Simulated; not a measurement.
# O_F in MgF₂: formation energy and charge states

O on an F site (O_F) in MgF₂ (P4₂/mnm), in a supercell of 72 atoms. The total energies were computed with PBEsol. Formation energies are given with chemical potentials of the pure elements. For F that is the F-rich limit. Other conditions shift all charge states alike, by an amount that depends on the compounds of O too. The solid line is the lowest formation energy, dotted lines continue each charge state, and the slope is the charge.

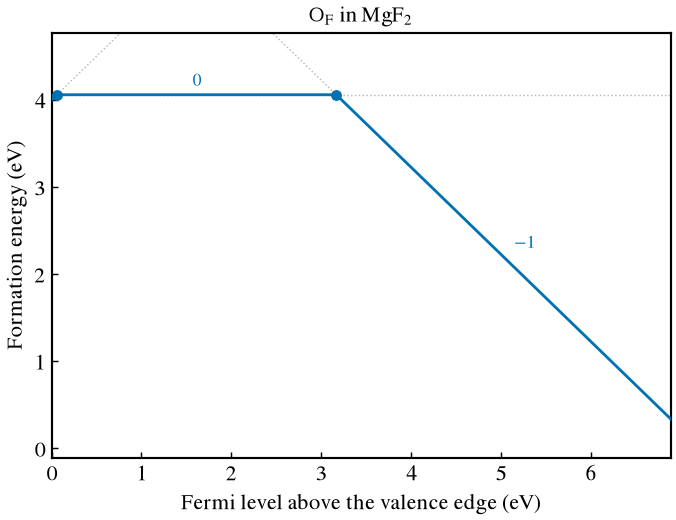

From the valence edge to the conduction edge the lowest charge state goes +1 → 0 → −1. The transition levels are ε(+1/0) = 0.06 eV and ε(0/−1) = 3.17 eV above the valence edge. ε(+1/0) lies so close to a band edge that a cell of 72 atoms can't tell it from a shallow level.

Charge states from +1 to −1 were run. The corrections for finite cell size reach 0.40 eV. PBEsol gives a gap of 6.89 eV, probably less than the measured one, and it can misplace deep levels by an eV or more. The chemical potential of O is that of the pure element; where a compound with the host's elements holds it more firmly, the true limit is lower, which raises all these energies alike and leaves the levels alone.

Wall times in the study that this comes from, which may hold more runs than are used here, all on 4 threads of Intel Xeon Platinum 8375C at 2.90GHz (Ice Lake), shared host:

| run | level | formula | atoms | charge | k-mesh | cutoff | runs | wall time |
| --- | --- | --- | --- | --- | --- | --- | --- | --- |
| relaxation of atoms | PBEsol | Mg24OF47 | 72 | -1 | 1×1×1 | 420 eV | 1 | 41 s |
| relaxation of atoms | PBEsol, spin-polarised | Mg24OF47 | 72 | 0 | 1×1×1 | 420 eV | 1 | 64 s |
| relaxation of atoms | PBEsol | Mg24OF47 | 72 | +1 | 1×1×1 | 420 eV | 1 | 67 s |
| relaxation of atoms | PBEsol, spin-polarised | Mg24OF47 | 72 | +1 | 1×1×1 | 420 eV | 1 | 3.8 min |
| relaxation of atoms | PBEsol | MgF2 | 18 | 0 | 2×2×1 | 420 eV | 1 | 2.5 s |
| SCF and bands | PBEsol | MgF2 | 6 | 0 | 6×6×9 | 420 eV | 2 | 2.9 to 3.1 s each |
| SCF, from a saved state | PBEsol | Mg24OF47 | 72 | -1 | 2×2×2 | 420 eV | 1 | 56 s |
| SCF, from a saved state | PBEsol, spin-polarised | Mg24OF47 | 72 | 0 | 2×2×2 | 420 eV | 3 | 2.1 to 2.4 min each |
| SCF and fields at the nuclei, from a saved state | PBEsol, spin-polarised | Mg24OF47 | 72 | 0 | 2×2×2 | 420 eV | 1 | 2.1 min |
| SCF, from a saved state | PBEsol | Mg24OF47 | 72 | +1 | 2×2×2 | 420 eV | 1 | 90 s |
| SCF and fields at the nuclei, from a saved state | PBEsol, spin-polarised | Mg24OF47 | 72 | +1 | 2×2×2 | 420 eV | 1 | 1.9 min |
| SCF | PBEsol | MgF2 | 18 | 0 | 4×4×2 | 420 eV | 1 | 1.5 s |
| place-levels (post-processing) | PBEsol | Mg24OF47 | 72 | 0 | – | – | 1 | 0.57 s |

Each time is that of one step. Some steps read the files of earlier runs, which need not all be listed here.
